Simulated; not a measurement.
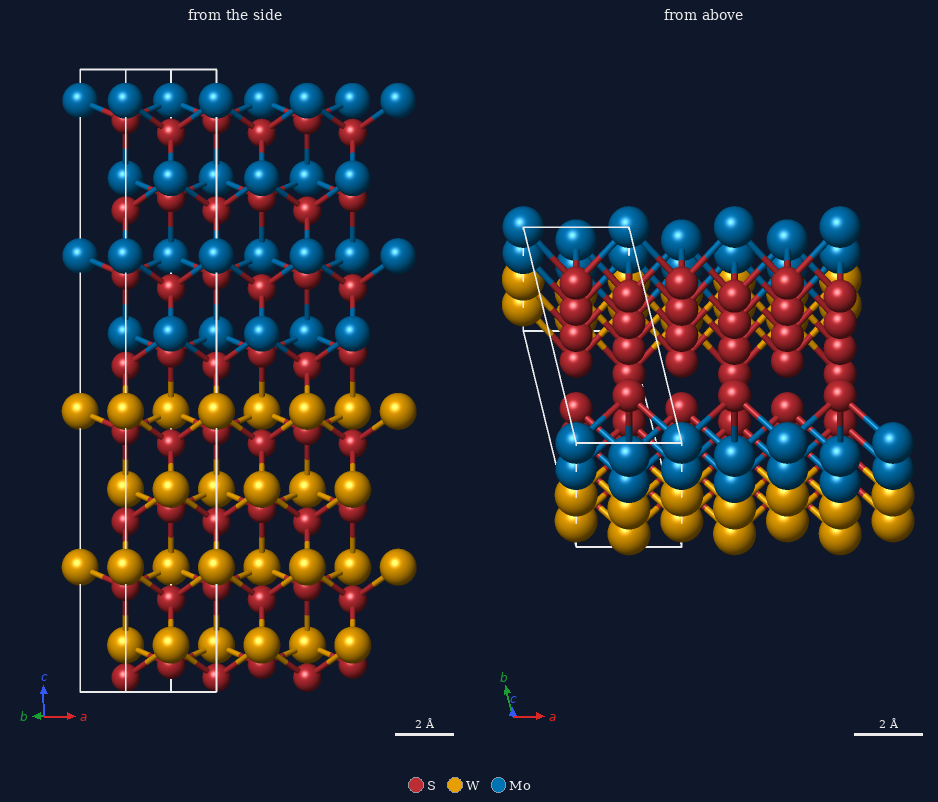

A ball-and-stick picture of a periodic stack of two materials, seen from the side and from above; the box is the simulation cell in a reduced setting, and 3×1 cells are drawn in the plane (a layer on the cell's face shows at both ends).

> Which materials form the stack, and in what orientation?

WS2 (1 0 1) (R3m, 12 atoms) and MoS2 (1 0 1) (R3m, 12 atoms).

> Give the in-plane cell and the period of the stack.

The in-plane vectors are 3.15 and 6.62 Å long, those of WS2, to which MoS2 is strained; the stack repeats after 21.6 Å.

The atoms and the stacking vector were relaxed with DFT PBEsol, scalar-relativistic, plane waves, PAW, the in-plane cell held. The two parents, named as they started, are listed structures, not always the stable forms, and thin layers can change their stacking on relaxation.

Time and hardware: the PBEsol cell relaxation behind this (24 atoms in its input) took 84 s on 4 threads of Intel Xeon 6975P-C (Granite Rapids), with a peak memory of 1.9 GiB. The host was shared, and the program was a development build.
